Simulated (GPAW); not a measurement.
The P K edge of atom 5 in ZnGeP2 (I-42d), with 2 Ge at 2.31 Å and 2 Zn at 2.40 Å (distorted tetrahedral, site symmetry 2), was computed in 2 ways: full core hole (charged cell) and no core hole. Program and functional: GPAW, LDA, Gaussian full width 0.9 eV up to 4 eV, rising linearly to 3.5 eV at 25 eV; cells of 8 and 16 atoms (the run without a hole in the smaller).

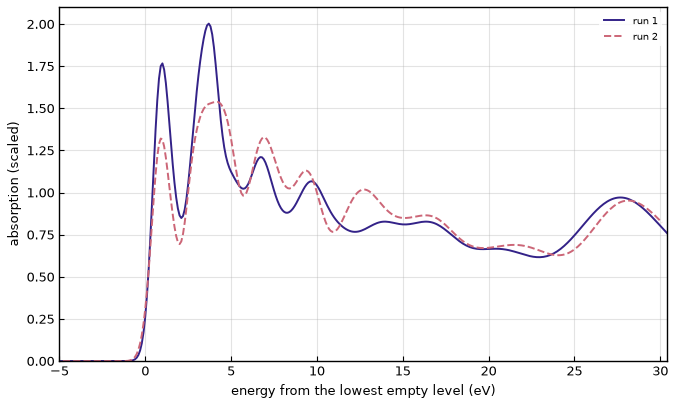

Each run is counted from its own lowest empty level or Fermi level and scaled to a mean of 1 over its first 20 eV.

The database entry behind the starting cell differs from later determinations by our own check (c about 0.5 % long), so it need not match the best structure at ambient conditions.

Question: Which run is which?

Run 1: full core hole (charged cell) (area from −2 to 6 eV 7.9, main maxima 1.0 eV (1.77), 3.7 eV (2.00), 6.7 eV (1.21) and 9.7 eV (1.07)). Run 2: no core hole (area from −2 to 6 eV 7.0, main maxima 0.9 eV (1.32), 4.1 eV (1.54), 6.9 eV (1.33) and 9.4 eV (1.13)). With each curve scaled to its own mean, the area from −2 to 6 eV with the hole is 7.9 against 7.0, and the centre of weight from −1 to 20 eV moves by -0.4 eV (first and strongest maxima below 20 eV: 0.9 eV (1.32), 4.1 eV (1.54) and 6.9 eV (1.33) without the hole, 1.0 eV (1.77), 3.7 eV (2.00) and 6.7 eV (1.21) with it); the shape changes all the same, by 16 % r.m.s.

Measured cost of the runs behind these results (GPAW, LDA, ZnGeP2, cutoff 430 eV), all on 4 MPI ranks of Arm Neoverse V2, shared host:

| run | atoms | k-mesh | spectrum's k-mesh | empty bands | core hole | wall time |
| --- | --- | --- | --- | --- | --- | --- |
| SCF | 8 | 5×5×5 | – | – | – | 34 s |
| core-level spectrum | 8 | 5×5×5 | 4×4×4 | 98 | – | 100 s |
| core-level spectrum | 16 | 2×2×2 | 3×3×2 | 193 | FCH | 2.5 min |

[Hosts, paths, dates, database ids (printed as entryN), source tags and the programs' standing remarks are cut or masked in the printed files.]

[Lists of maxima count a maximum above −3 eV only where it reaches 4 % of the highest in the window and stands out from its surroundings by 2 % of it (1.5 % where it reaches 55 %); shoulders and weaker maxima are passed over, and of the rest the first, up to two pre-edge ones and the few strongest are named.]
